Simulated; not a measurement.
# HfN$_{3}$H$_{6}$Br (charge −1): single-point calculation

- system: HfN$_{3}$H$_{6}$Br, charge −1, multiplicity 2
- method: UKS wB97X/def2-TZVPD

Some settings of this run were made unusual or wrong on purpose. The geometry comes from this level: PBE0-D4/def2-TZVP.

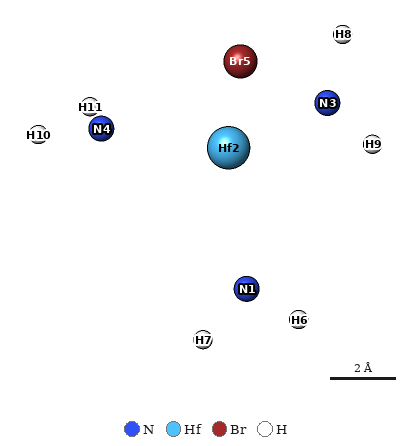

The structure (ball-and-stick view, seen at a tilt; atoms are numbered from 1 in the order of the input). Sticks are drawn by distance; a stretched bond gets none, so the picture shows separate pieces.

Outcome:

```tsv
quantity	value
outcome	converged
total energy	−75891.3818 eV
⟨S²⟩	7.781
hardware	4 threads of Intel Xeon @ 2.90GHz, 31 GiB of memory available, shared host
wall time	23 s (CPU time 85 s)
peak memory	1.3 GiB
```

Diagnosis:

The input was spoiled on purpose: apart. The program still converged; that alone doesn't make its numbers results for the intended system. ⟨S²⟩ is 7.78 against 0.75 for a pure state: the solution is spin-contaminated.

Input file:
```yaml
crystal:
  periodic: [false, false, false]
  atoms:
    - {symbol: N, position_ang: [-3.327908, 2.387324, 0.785629]}
    - {symbol: Hf, position_ang: [-0.080749, -0.023666, -1.080200]}
    - {symbol: N, position_ang: [3.775781, 1.749350, 0.269375]}
    - {symbol: N, position_ang: [-0.317400, -4.098648, 0.702002]}
    - {symbol: Br, position_ang: [-0.495680, -0.145502, -6.672213]}
    - {symbol: H, position_ang: [-3.962686, 4.406295, 0.098587]}
    - {symbol: H, position_ang: [-4.675192, 1.727615, 2.423622]}
    - {symbol: H, position_ang: [5.772186, 1.224252, -0.561185]}
    - {symbol: H, position_ang: [4.018317, 3.395817, 1.740313]}
    - {symbol: H, position_ang: [-1.831445, -5.635061, 0.155775]}
    - {symbol: H, position_ang: [1.124774, -4.987798, 2.138295]}
basis:
  gaussian: {orbitals: def2-TZVPD}
total_charge: -1
magnetization: {spin_polarized: true, initial_magnetization: 1}
hamiltonian: {xc: {name: wB97X}}
scf: {lower_state_search: off}
```

Launch command:
```bash
dft run in.yaml --threads 4 --pin off --events-out ev --progress --plain --max-ram 11315MiB
```

What the program printed:
```
Functional definition: wB97X
  name "wB97X"
  cite "Chai & Head-Gordon, J. Chem. Phys. 128, 084106 (2008) doi:10.1063/1.2834918"
  cite "Becke, J. Chem. Phys. 107, 8554 (1997) doi:10.1063/1.475007"
  parameter omega = 0.3/bohr
  parameter cx = 0.157706
  parameter cx1 = 0.726479
  parameter cx2 = 1.04760
  parameter cx3 = -5.70635
  parameter cx4 = 13.2794
  parameter css1 = -4.33879
  parameter css2 = 18.2308
  parameter css3 = -31.7430
  parameter css4 = 17.2901
  parameter cos1 = 2.37031
  parameter cos2 = -11.3995
  parameter cos3 = 6.58405
  parameter cos4 = -3.78132
  # The coefficients of nought are those of the uniform gas.
  exchange = spin_sum(e_x_unif_sr(omega)*poly(b97_u_x, 1 - cx, cx1, cx2, cx3, cx4)) + cx*exact_x_sr(omega)
      + exact_x_lr(omega)
  correlation = spin_sum(e_c_pw_same_spin*poly(b97_u_same, 1, css1, css2, css3, css4))
      + integral(e_c_pw_opposite_spin*poly(b97_u_opposite, 1, cos1, cos2, cos3, cos4))
these checks for a lower state are left out or cut short: stability, starts, cluster_reference, orbital_swaps, neighbouring_geometries, increment
1677 factors; their error is unknown
499 factors; integrals over basis functions are off by at most 5.7e-5 eV
mean field evaluation 1: about -75869.5751 eV, gradient 3.0e1 eV
mean field evaluation 2: about -75292.1069 eV, gradient 2.3e2 eV
mean field evaluation 4: about -75850.1066 eV, gradient 6.2e1 eV
mean field evaluation 8: about -75888.8831 eV, gradient 5.6e0 eV
mean field evaluation 16: about -75891.3294 eV, gradient 2.6e-1 eV
mean field evaluation 32: about -75891.3819 eV, gradient 9.6e-6 eV
mean field -75891.38186942 eV, -2788.9568426748 hartree, gradient 9.6e-6 eV, S^2 7.781496; 0 other end points of the search recorded, 0 dependent functions left out
reference -75891.38182994 eV, -2788.9568412241 hartree; 38, 37 occupied and 227, 228 virtual orbitals, 1677 factors
Total energy: -75891.38182994 eV, -2788.9568412241 hartree
Checks for a lower state left out: stability, starts, cluster_reference, orbital_swaps, neighbouring_geometries, increment
```
